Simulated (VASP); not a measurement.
# Counting the atoms in a cell of LuNiC₂

LuNiC₂ in the orthorhombic space group Amm2; a = 3.400 Å, b = 4.456 Å and c = 5.862 Å. This is the relaxed structure, by AM05 in VASP.

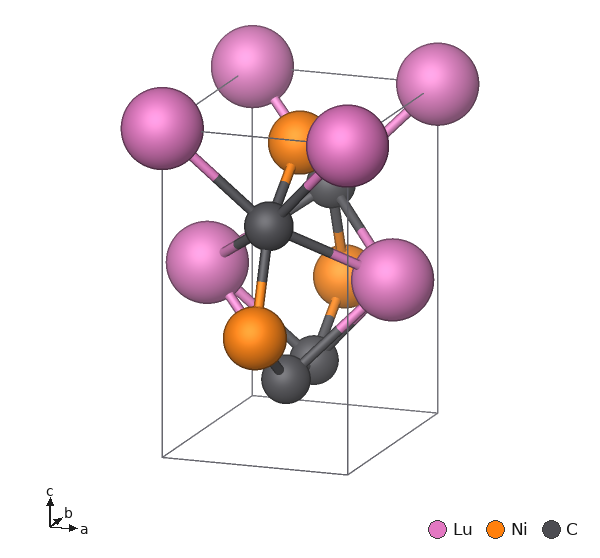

An atom on a face belongs half to this cell, one on an edge a quarter and one at a corner an eighth, since the neighbouring cells share it. That gives:

```
element       place  drawn  share of each  atoms
     Lu  on an edge      4            1/4      1
     Lu   on a face      2            1/2      1
     Ni   on a face      2            1/2      1
     Ni      inside      1              1      1
      C      inside      4              1      4
```

So the cell holds 2 Lu, 2 Ni and 4 C, which is two formula units of LuNiC₂.

Its volume is 88.81 Å³ and the atoms in it weigh 515.36 u, so the density is 515.36 × 1.6605 / 88.81 = 9.64 g/cm³.

Run time: 3.8 min on 4 MPI ranks of AMD EPYC 7R13 (Zen 3), shared host (VASP, cell relaxation, AM05, spin-polarised, LuNiC2, 4 atoms, k-mesh 8×8×8, cutoff 560 eV).
